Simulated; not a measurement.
# What the image correction does: H_i in Ga₂S₃

An H interstitial, placed at a bond centre next to S (H_i) in Ga₂S₃ (Cc), in a supercell of 80 atoms, by PBEsol. The same total energies are turned into formation energies twice: with the image charges screened by the host's static dielectric constant, and with no screening of the image charge.

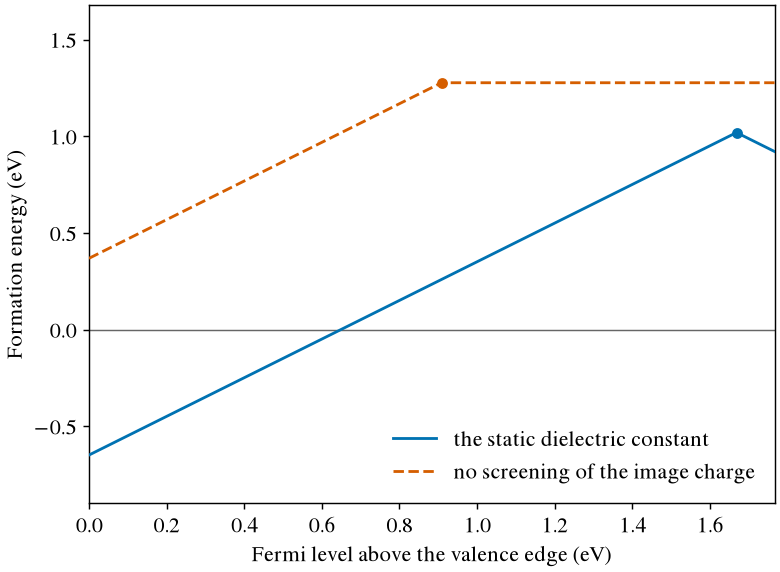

```
charge state  static dielectric constant (eV)  no screening of the image charge (eV)  difference (eV)
          +1                            −0.65                                   0.37             1.02
           0                             1.28                                   1.28             0.00
          −1                             2.69                                   3.70             1.01
```

The image correction then takes the full Coulomb energy of point charges in vacuum; the state +1 shifts up by 1.02 eV, while the neutral one stays. The lowest states through the gap then read +1 → 0 in place of +1 → −1. Energies are for the Fermi level at the valence edge, with pure elements as references.

Unless a measurement is named, the values are calculated.

Measured cost of this study's runs, whether or not they are used above, all on 4 threads of Arm Neoverse V2, shared host:

| run | level | formula | atoms | charge | k-mesh | cutoff | runs | wall time |
| --- | --- | --- | --- | --- | --- | --- | --- | --- |
| relaxation of atoms | PBEsol | Ga32HS48 | 81 | -1 | 1×1×1 | 420 eV | 1 | 11 min |
| relaxation of atoms | PBEsol, spin-polarised | Ga32HS48 | 81 | 0 | 1×1×1 | 420 eV | 1 | 28 min |
| relaxation of atoms | PBEsol | Ga32HS48 | 81 | +1 | 1×1×1 | 420 eV | 1 | 13 min |
| relaxation of atoms and bands | PBEsol | Ga2S3 | 10 | 0 | 2×2×2 | 420 eV | 1 | 44 s |
| SCF, from a saved state | PBEsol | Ga32HS48 | 81 | -1 | 2×2×2 | 420 eV | 1 | 5.3 min |
| SCF, from a saved state | PBEsol, spin-polarised | Ga32HS48 | 81 | 0 | 2×2×2 | 420 eV | 2 | 9.8 to 10 min each |
| SCF and fields at the nuclei, from a saved state | PBEsol, spin-polarised | Ga32HS48 | 81 | 0 | 2×2×2 | 420 eV | 1 | 8.7 min |
| SCF, from a saved state | PBEsol | Ga32HS48 | 81 | +1 | 2×2×2 | 420 eV | 1 | 5.6 min |
| SCF and bands | PBEsol | Ga2S3 | 10 | 0 | 4×4×4 | 420 eV | 1 | 51 s |
| place-levels (post-processing) | PBEsol | Ga32HS48 | 81 | 0 | – | – | 1 | 0.25 s |
| place-levels (post-processing) (altered settings) | PBEsol | Ga32HS48 | 81 | 0 | – | – | 1 | 0.24 s |

Each time is that of one step. Some steps read the files of earlier runs, which need not all be listed here.
